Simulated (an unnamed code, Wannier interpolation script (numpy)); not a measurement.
# Ni: cost and accuracy of the Hall conductivities

Aim: repeat the whole chain for Ni with tighter settings, and see what each step buys.

Method: PBE, plane waves, spinors with spin–orbit coupling; Wannier interpolation on the unnamed code's states.

**What experiment says.** Anomalous Hall conductivity: -646 S/cm (counted along the magnetisation); bulk nickel, as quoted in X. Wang, D. Vanderbilt, J. R. Yates and I. Souza, arXiv:0708.0858 (2007), Table II.

## Step 1: Set-up

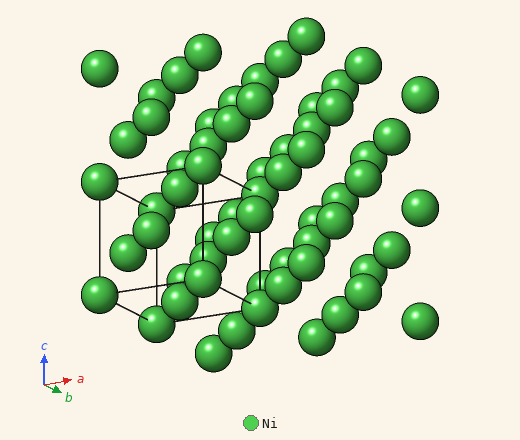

The cell as given, from a free direction (nickel green). 2×2×2 cells are drawn. This picture shows the conventional cell, with its axes. Some periodic images of atoms are drawn too.

The cell is taken from the Crystallography Open Database. 

## Step 2: The state with spin–orbit coupling, the unnamed code

Anomalous and spin Hall currents need spin–orbit coupling here, so the states are spinors from the start. The run fixes the density and the energy scale for the windows of the Wannier step. With the coupling on, the direction of the moments lowers the symmetry and decides which components may be finite. A path through the zone is solved too, as a test for the model.

Starting order: parallel moments, majority spin along (0.00, 0.00, 1.00).

input.yaml reads:

```yaml
crystal:
  lattice:
    - [0.0, 1.761935, 1.761935]
    - [1.761935, 0.0, 1.761935]
    - [1.761935, 1.761935, 0.0]
  atoms:
    - { symbol: Ni, position: [0.0, 0.0, 0.0], spin: 1.0, spin_axis: [0.0, 0.0, 1.0] }
kpoints:
  mp_grid: { grid: [8, 8, 8] }
  band_path:
    path:
      - [0.0, 0.0, 0.0]
      - [0.5, 0.0, 0.5]
      - [0.625, 0.25, 0.625]
      - [0.375, 0.375, 0.75]
      - [0.0, 0.0, 0.0]
      - [0.5, 0.5, 0.5]
    npoints: 15
scf:
  occupations: { method: fermi_dirac, width: 0.05 }
  n_extra_bands: 10
  max_iter: 120
hamiltonian:
  xc: pbe
  pseudopotentials: { kind: nc_fr }
magnetization:
  noncollinear: true
  spin_orbit: true
basis:
  ecutwfc: 930.0
output:
  write_bands: true
  eigenvalues: true
checkpoint:
  write: ck
```

Command:

```bash
$ dft run input.yaml --threads 2 --pin off --max-ram 5120MiB --backend cpu --events-out ev --progress --plain --runs-dir out
```

Numbers of over 12 decimals in the logs are rounded to 6 here.

What it wrote:

```text
Warning: basis.ecutwfc = 930 eV is below the records' recommended 1333.357926 eV, and the density's cutoff is lower with it unless basis.ecutrho_ratio is high enough to keep the records' density cutoff: compare with a run at a higher cutoff
scf.n_extra_bands = 10 over 18 filled bands (N_el = 18.0): the run solves 28 bands
Engine: dft, aarch64-unknown-linux-gnu
Pseudopotentials: kind: nc_fr
[...]
k-point 0: bands = [... 14 lower, 16.7597, 16.7988, 17.1159, 17.1318, 17.8185, 17.8232, 41.8359, 42.0108, ... 6 higher]
  k-point 1: bands = [... 14 lower, 16.8412, 16.9295, 17.0945, 17.1284, 17.7918, 17.8171, 39.0927, 39.1331, ... 6 higher]
  k-point 2: bands = [... 14 lower, 16.9124, 17.0290, 17.1721, 17.2342, 17.9490, 18.0057, 32.7644, 32.9157, ... 6 higher]
  k-point 58: bands = [... 14 lower, 17.9361, 18.5988, 18.8277, 18.9392, 20.7780, 20.8382, 27.5987, 27.8766, ... 6 higher]
[key lines of the parts left out:]
SCF converged after 12 iterations
Magnetization: |M| = 0.6961 μB,  M = (+0.0000, -0.0000, +0.6961) μB
Free energy (F): -4564.005505 eV
Fermi energy:    18.463844 eV
```

It took 14 s on 2 threads of Arm Neoverse V1, shared host; peak memory 0.33 GiB.

This step gave:

| Property | Result |
| --- | --- |
| Fermi energy | 18.46 eV |
| magnetization | 0.6961 μB |

The run ends ferromagnetic, in the typed pattern.

The cutoff lies under the one recommended for these potentials, to save time; total energies need not be converged at it.

## Step 3: The Wannier set

Hall sums need up to millions of k-points, far too many to solve directly. Wannier functions carry the Hamiltonian from a coarse mesh to any point. States in the frozen window are kept exactly on the mesh, and the wide outer window gives the s and p orbitals states to project on.

Trial orbitals: Ni 4s, Ni 4p and Ni 3d (18 spinor functions). The windows are counted from the Fermi energy of the run before: outer to 48.0 eV above it, frozen to 2.0 eV.

input.yaml, the sections that differ from step 2:

```yaml
kpoints:
  mp_grid: { grid: [8, 8, 8] }
checkpoint:
  read: ck
  post_process_only: true
output:
  wannier:
    kmesh: [5, 5, 5]
    projections:
      - { species: Ni, l: s, shell: 4 }
      - { species: Ni, l: p, shell: 4 }
      - { species: Ni, l: d, shell: 3 }
    seedname: w
    disentanglement:
      window: [9.22, 66.46]
      frozen_window: [9.22, 20.46]
      conv_tol: 1.0e-07
      mix: 0.5
    minimise: true
    conv_tol: 1.0e-05
    max_iter: 1500
    write_tb: true
    ahc: { kmesh: [25, 25, 25], sigma_tolerance_s_per_cm: 10.0 }
# crystal, scf, hamiltonian, magnetization, basis: as in step 2
```

What it wrote:

```text
[...]
Ni: the file doesn't list 4p, so it is added from the neutral free atom
[...]
Crystal: 1 atoms, lattice volume = 10.940 Å³
Basis set: ecut = 930 eV, 725 PW (Γ)
Bands: 28, of which v1, the nominal top of the filled ones, is band 18 counted from 1 (17 counted from 0)
Symmetry: 8 space group operations + 8 with time reversal
[...]
k-points: 59 of 512 (time reversal used)
[...]
WARN: <dir> 1676 periodic images of 1676 elements of H(R) lie 4.88e-4 to 1.95e-3 Å beyond their element's nearest image, near the 9.77e-4 Å window within which an element is shared among its images; whether they share it moves the interpolated H(k) by 1.0e-1 eV (Frobenius norm, root mean square over the Brillouin zone); at the model's own mesh points H(k) does not change
[key lines of the parts left out:]
Magnetization: |M| = 0.6961 μB,  M = (-0.0000, -0.0000, +0.6961) μB
Free energy (F): -4564.005505 eV
Fermi energy:    18.463844 eV
```

Run time: 2.4 min. Hardware: 2 threads; peak memory 0.46 GiB.

Numbers from this step:

```yaml
gauge_invariant_spread: 9.047 Å²
total_spread: 11.66 Å²
line_searches_of_the_spread: 41
subspace_iterations: 54
mean_miss_of_frozen_states_between_mesh_points: 0.01608 eV
```

## Step 4: Sums over the zone

Now the model is summed over the zone. Several meshes show the convergence; the finer ones use the symmetry of the state to skip equivalent points.

A script picks the subspace from the projections, lowers the spread by a short descent, and takes spin and orbital operators from the orthonormalised projections. Pairs of states closer than 0.02 eV are damped in the spin and orbital sums (the key broadening serves the optics alone). Meshes are rounded to multiples of the Wannier mesh, and the results are averaged over the point group, which imposes its zeros and equalities. The tops of the windows are set anew from the energies on the Wannier mesh. Vectors are given as (σ_yz, σ_zx, σ_xy). The axis is that of the majority spin, which the programs print as a positive magnetization (up less down electrons); the magnetic moment of electrons points against their spin, so papers that count along it give the other sign.

berry.in reads:

```
seed = w
model = projections
fermi_energy = 18.46384
temperature = 100
threads = 2
electrons = 10
moments = 0.000 0.000 0.710
meshes = 30 30 30  60 60 60  90 90 90
reduce_mesh = true
outer_window = 9.22 60.13
frozen_window = 9.22 20.46
subspace_iterations = 15
spread_steps = 150
start = atomic
broadening = 0.05
plane = -0.0 -0.5 -0.5  0 1 0  0 0 1
plane_points = 61
node_window = 0.2
node_mesh = 14
tight_binding_limit = true
bands_file = bands.tsv
path = 0 0 0  0.5 0 0.5  0.625 0.25 0.625  0.375 0.375 0.75  0 0 0  0.5 0.5 0.5
check_window = 1.5
```

Command:

```bash
$ python berry.py berry.in
```

What it wrote:

```text
Wannier interpolation of Berry-phase quantities

 bands 46, functions 18, k-points 125 (5 5 5), neighbours 8
 states in the outer window: 22 to 36; frozen: 10 to 12
 subspace: Omega_I = 9.7306 A^2 after 15 iterations; least singular value of the projections 9.01e-02; spread descent 13 steps; share on the trial orbitals 0.9911
 total spread 15.9590 A^2
   n      centre (A)                     spread (A^2)
   1    0.0000    0.0000    0.0000     1.2897
   2    0.0000    0.0000    0.0000     1.3005
   3    0.0000    0.0000    0.0000     1.5523
   4    0.0000    0.0000    0.0000     1.5657
   5    0.0000    0.0000    0.0000     1.5523
   6    0.0000    0.0000    0.0000     1.5657
[...]
sums are averaged over 16 operations of the point group (8 with time reversal)
 Fermi level of the model for 10 electrons at 100 K: 18.4790 eV (+15 meV from the typed one)

 bands on the path within 1.5 eV of the Fermi level: miss against the run's own, r.m.s. 32.7 meV, largest 195 meV (728 levels)
 model ready after 6 s

 anomalous Hall conductivity at the Fermi level (S/cm)
   mesh            T = 0: yz          zx          xy    |  T: yz          zx          xy       seconds   points summed
   30   30   30          0.0         0.0      2576.9  |         0.0         0.0      2564.6       7.3     27000
   60   60   60          0.0         0.0      2308.3  |         0.0         0.0      3211.0       5.5     20375
   90   90   90          0.0         0.0      3209.9  |         0.0         0.0      2818.8      16.2     60000
 mesh 30 30 30: spin Hall z:xy x:yz y:zx    1442.9    2782.1    2660.7; orbital    1362.4    1718.7    1736.7; Nernst   0.000   0.000  -0.229
 mesh 60 60 60: spin Hall z:xy x:yz y:zx    1587.1    2431.6    2352.2; orbital    1496.4    1773.7    1885.5; Nernst   0.000   0.000  -5.026
 mesh 90 90 90: spin Hall z:xy x:yz y:zx    1506.2    2504.0    2347.0; orbital    1423.8    1731.5    1749.7; Nernst   0.000   0.000  -1.952
 without the off-diagonal position elements, mesh 60 60 60, at T:         0.0         0.0      3211.2
 largest part removed by the averaging on the shifted mesh 30 30 30 (noise of model and mesh): ahc 838, shc 679, ohc 229

 at the Fermi level, T = 100 K: states below 10.000, density of states 1.722 /eV a cell
 anomalous Nernst conductivity yz zx xy (A/(m K)):     0.000     0.000    -1.952
 plasma energies xx yy zz (eV):    6.842    6.842    6.807
 spin moment of the model (muB):    0.000    0.000    0.654
 orbital moment about the atoms (muB):   0.0000   0.0000   0.0579
 spin Hall conductivity ((hbar/e) S/cm); rows current, columns field
   x         0.0        0.0        0.0
             0.0        0.0     2504.0
             0.0    -2347.0        0.0
   y         0.0        0.0    -2504.0
             0.0        0.0        0.0
          2347.0        0.0        0.0
   z         0.0     1506.2        0.0
         -1506.2        0.0        0.0
             0.0        0.0        0.0
 orbital (atom-centred) Hall conductivity ((hbar/e) S/cm); rows current, columns field
   x         0.0        0.0        0.0
             0.0        0.0     1731.5
             0.0    -1749.7        0.0
   y         0.0        0.0    -1731.5
             0.0        0.0        0.0
          1749.7        0.0        0.0
   z         0.0     1423.8        0.0
         -1423.8        0.0        0.0
             0.0        0.0        0.0
[...]
curvature map on 61 x 61 points: largest |Omega| x y z (A^2)      651.7      646.4     1368.0

 touching points of neighbouring bands within 0.2 eV: 35 found (5 s; the search isn't exhaustive)
    k (fractional)              lower band  E-EF (eV)  Chern number
   0.3707   0.3707   0.2557       11      -0.007 line or unresolved
   0.3624   0.3624   0.0000       11      -0.019       +1
   0.4599   0.4655  -0.0746        8      -0.036 line or unresolved
   0.4605  -0.4648  -0.0043        8      -0.036 line or unresolved
  -0.4648   0.4605  -0.0043        8      -0.036 line or unresolved
  -0.3428   0.0178  -0.3250       10      -0.185 line or unresolved
   0.0178  -0.3428  -0.3250       10      -0.185 line or unresolved
   0.1151   0.1151  -0.2557       11      -0.007 line or unresolved
   0.0179   0.3451   0.3631       10      -0.170 line or unresolved
   0.3451   0.0179   0.3631       10      -0.170 line or unresolved
  -0.3707  -0.3707  -0.2557       11      -0.007 line or unresolved
  -0.1151  -0.1151   0.2557       11      -0.007 line or unresolved
  -0.1151  -0.3707   0.0000       11      -0.007 line or unresolved
  -0.3707  -0.1151   0.0000       11      -0.007 line or unresolved
  -0.3624  -0.3624   0.0000       11      -0.019       -1
   0.1151   0.3707   0.0000       11      -0.007 line or unresolved
   0.3707   0.1151   0.0000       11      -0.007 line or unresolved
  -0.0661  -0.3540  -0.4200        9      -0.167 line or unresolved
  -0.3540  -0.0661  -0.4200        9      -0.167 line or unresolved
  -0.4638   0.4614  -0.0023        8      -0.036 line or unresolved
   0.4614  -0.4638  -0.0023        8      -0.036 line or unresolved
   0.0539  -0.4461   0.5000        8      -0.052       +1
  -0.4461   0.0539   0.5000        8      -0.052       +1
  -0.0558   0.3637   0.3079        9      -0.112 line or unresolved
   0.3637  -0.0558   0.3079        9      -0.112 line or unresolved
  -0.4735  -0.4546   0.0719        8      -0.036 line or unresolved
   0.3818   0.3818   0.0000       10      -0.001       -1
   0.4461  -0.0539   0.5000        8      -0.052       -1
  -0.0539   0.4461   0.5000        8      -0.052       -1
   0.0466   0.3713   0.4179        9      -0.074 line or unresolved
   0.3713   0.0466   0.4179        9      -0.074 line or unresolved
  -0.3818  -0.3818   0.0000       10      -0.001       +1
  -0.3946  -0.3946   0.0000        8       0.007       +1
  -0.3889   0.0019  -0.3870        8      -0.036 line or unresolved
   0.0019  -0.3889  -0.3870        8      -0.036 line or unresolved

 done after 44 s
```

Elapsed: 44 s, on 2 threads; peak memory 0.22 GiB.

The model follows the run's bands within 1.5 eV of the Fermi energy to 33 meV r.m.s. and 195 meV at worst, inside the 50 and 400 meV that were set as limits.

On the meshes from coarse to fine the Hall conductivity along the spin axis at 100 K reads 2565, 3211 and 2819 S/cm. The last step changes it by about 14 %, so the sum is not converged.

On the meshes from coarse to fine the spin Hall component z:xy at 100 K reads 1443, 1587 and 1506 (hbar/e) S/cm. The last step changes it by about 5 %.

T = 100 K, mesh [90, 90, 90]. The anomalous Hall conductivity, xy by shift of the Fermi energy, zero at the neutral filling:

```tsv
shift of the Fermi energy (eV)	anomalous Hall conductivity, xy (S/cm)
-1.50	-1608
-1.25	-587
-1.00	-1699
-0.75	-3381
-0.50	-595
-0.25	15.6
0.00	2819
0.25	1010
0.50	267
0.75	147
1.00	94.4
1.25	65.9
1.50	49
```

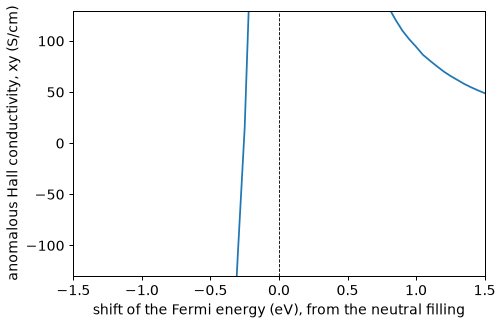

Anomalous Hall conductivity, xy against shift of the Fermi energy.

T = 100 K, mesh [90, 90, 90]. The spin Hall conductivity, z:xy by shift of the Fermi energy, zero at the neutral filling:

```tsv
shift of the Fermi energy (eV)	spin Hall conductivity, z:xy ((hbar/e) S/cm)
-1.4	-625
-1.2	-293
-1.0	-25.8
-0.8	1734
-0.6	241
-0.4	237
-0.2	434
0.0	1506
0.2	811
0.4	302
0.6	201
0.8	151
1.0	120
1.2	98.6
1.4	83.3
```

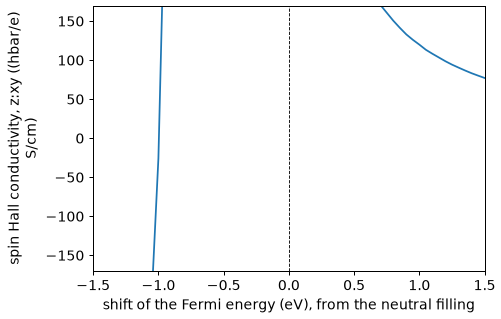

Spin Hall conductivity, z:xy, plotted against shift of the Fermi energy.

## Step 5: The state with spin–orbit coupling, the unnamed code

The chain is run anew with the cutoff, the self-consistent mesh, the Wannier mesh and the top of the frozen window raised together, so their effects aren't told apart.

Starting order: parallel moments, majority spin along (0.00, 0.00, 1.00).

input.yaml, the sections that differ from step 3:

```yaml
kpoints:
  mp_grid: { grid: [10, 10, 10] }
  band_path:
    path:
      - [0.0, 0.0, 0.0]
      - [0.5, 0.0, 0.5]
      - [0.625, 0.25, 0.625]
      - [0.375, 0.375, 0.75]
      - [0.0, 0.0, 0.0]
      - [0.5, 0.5, 0.5]
    npoints: 15
basis:
  ecutwfc: 1070.0
output:
  write_bands: true
  eigenvalues: true
checkpoint:
  write: ck
# crystal, scf, hamiltonian, magnetization: as in step 3
```

Command:

```bash
$ dft run input.yaml --threads 2 --pin off --max-ram 5120MiB --backend cpu --events-out ev --progress --plain --runs-dir out
```

What it wrote:

```text
[...]
Crystal: 1 atoms, lattice volume = 10.940 Å³
Basis set: ecut = 1070 eV, 893 PW (Γ)
Bands: 28, of which v1, the nominal top of the filled ones, is band 18 counted from 1 (17 counted from 0)
Symmetry: 8 space group operations + 8 with time reversal
[...]
k-points: 102 of 1000 (time reversal used)
[...]
k-point 0: bands = [... 14 lower, 16.8228, 16.8600, 17.1504, 17.1661, 17.8614, 17.8661, 41.8138, 41.9906, ... 6 higher]
  k-point 1: bands = [... 14 lower, 16.8575, 16.9335, 17.1196, 17.1459, 17.8243, 17.8399, 40.1952, 40.1966, ... 6 higher]
  k-point 2: bands = [... 14 lower, 16.9442, 17.0571, 17.1065, 17.1618, 17.8401, 17.8911, 35.2391, 35.3599, ... 6 higher]
  k-point 101: bands = [... 14 lower, 17.9289, 18.6072, 18.8655, 18.9770, 20.7722, 20.8333, 27.5688, 27.8548, ... 6 higher]
[key lines of the parts left out:]
SCF converged after 13 iterations
Magnetization: |M| = 0.7236 μB,  M = (-0.0000, -0.0000, +0.7236) μB
Free energy (F): -4565.089492 eV
Fermi energy:    18.504599 eV
```

The job ended after 23 s (2 threads; peak memory 0.4 GiB).

This step gave:

```
Fermi energy  : 18.50 eV
magnetization : 0.7236 μB
```

The run ends ferromagnetic, in the typed pattern.

Against the run before, the free energy moves by -1084 meV an atom.

## Step 6: Overlaps and projections

The Wannier step is made anew for this run.

Trial orbitals: Ni 4s, Ni 4p and Ni 3d (18 spinor functions). The windows are counted from the Fermi energy of the run before: outer to 48.0 eV above it, frozen to 3.0 eV.

input.yaml, the sections that differ from step 5:

```yaml
kpoints:
  mp_grid: { grid: [10, 10, 10] }
checkpoint:
  read: ck
  post_process_only: true
output:
  wannier:
    kmesh: [7, 7, 7]
    projections:
      - { species: Ni, l: s, shell: 4 }
      - { species: Ni, l: p, shell: 4 }
      - { species: Ni, l: d, shell: 3 }
    seedname: w
    disentanglement:
      window: [9.21, 66.5]
      frozen_window: [9.21, 21.5]
      conv_tol: 1.0e-07
      mix: 1.0
    minimise: true
    conv_tol: 1.0e-05
    max_iter: 1500
    write_tb: true
    ahc: { kmesh: [21, 21, 21], sigma_tolerance_s_per_cm: 50.0 }
# crystal, scf, hamiltonian, magnetization, basis: as in step 5
```

What it wrote:

```text
[...]
Ni: the file doesn't list 4p, so it is added from the neutral free atom
[...]
Crystal: 1 atoms, lattice volume = 10.940 Å³
Basis set: ecut = 1070 eV, 893 PW (Γ)
Bands: 28, of which v1, the nominal top of the filled ones, is band 18 counted from 1 (17 counted from 0)
Symmetry: 8 space group operations + 8 with time reversal
[...]
k-points: 102 of 1000 (time reversal used)
[...]
k-point 0: bands = [... 14 lower, 16.8228, 16.8600, 17.1504, 17.1661, 17.8614, 17.8661, 41.8138, 41.9906, ... 6 higher]
  k-point 1: bands = [... 14 lower, 16.8575, 16.9335, 17.1196, 17.1459, 17.8243, 17.8399, 40.1952, 40.1966, ... 6 higher]
  k-point 2: bands = [... 14 lower, 16.9442, 17.0571, 17.1065, 17.1618, 17.8401, 17.8911, 35.2391, 35.3599, ... 6 higher]
  k-point 101: bands = [... 14 lower, 17.9289, 18.6072, 18.8655, 18.9770, 20.7722, 20.8333, 27.5688, 27.8548, ... 6 higher]
[...]
[key lines of the parts left out:]
Magnetization: |M| = 0.7236 μB,  M = (+0.0000, -0.0000, +0.7236) μB
Free energy (F): -4565.089492 eV
Fermi energy:    18.504599 eV
```

Wall time 91 s (2 threads); peak memory 1 GiB; 2.9 min of CPU time.

Read from the output:

| Quantity | Value |
| --- | --- |
| gauge-invariant spread | 9.517 Å² |
| total spread | 12.21 Å² |
| line searches of the spread | 48 |
| subspace iterations | 41 |
| mean miss of frozen states between mesh points | 0.007136 eV |

The run warns that some states missed the solver's threshold; the test on the path below shows whether that reached the model.

(Continued in part 2 of 3.)

[Logs and program files are shortened in this print: banners, set-up blocks, solver, clock and traceback lines can be left out without a mark of their own.]

[Logs are printed without paths, hosts, clocks, repeated set-up lines and the standing remarks that a program may print on its own settings, such as how far it seeks lower states.]

[Hosts, paths, dates, database ids (printed as entryN), source tags and the programs' standing remarks are cut or masked in the printed files.]

[Where a cell is said to come from a database of computed structures, the database is the Materials Project.]

[Lattice constants of own cells that a recipe calls measured were typed without a cited source.]
